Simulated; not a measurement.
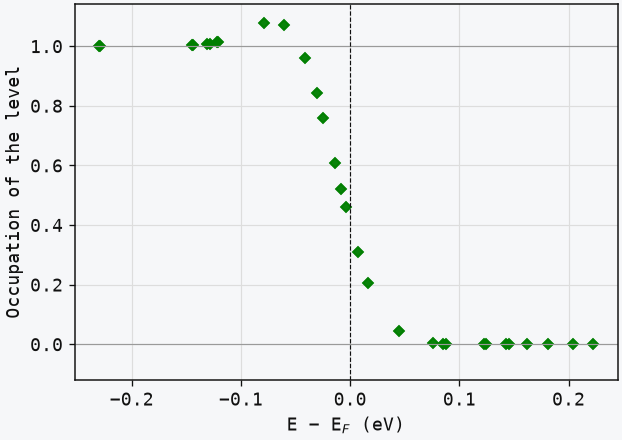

Occupations of the one-electron levels of the k mesh against their energy, from a run on Ge, space group Cmmm (No. 65), 1 atom in the cell, with the program.

Which smearing scheme was used (Fermi-Dirac, Gaussian, Methfessel-Paxton or cold), and about what width?

Answer. cold (Marzari-Vanderbilt) smearing with a width of 0.05 eV. The occupations overshoot 1 below the Fermi level (up to 1.08) but never turn negative, and they are not symmetric about it.

The run behind this took 13 s of wall time on one thread of Arm Neoverse V2. The host was shared, so the time is rough. The program was a development build.
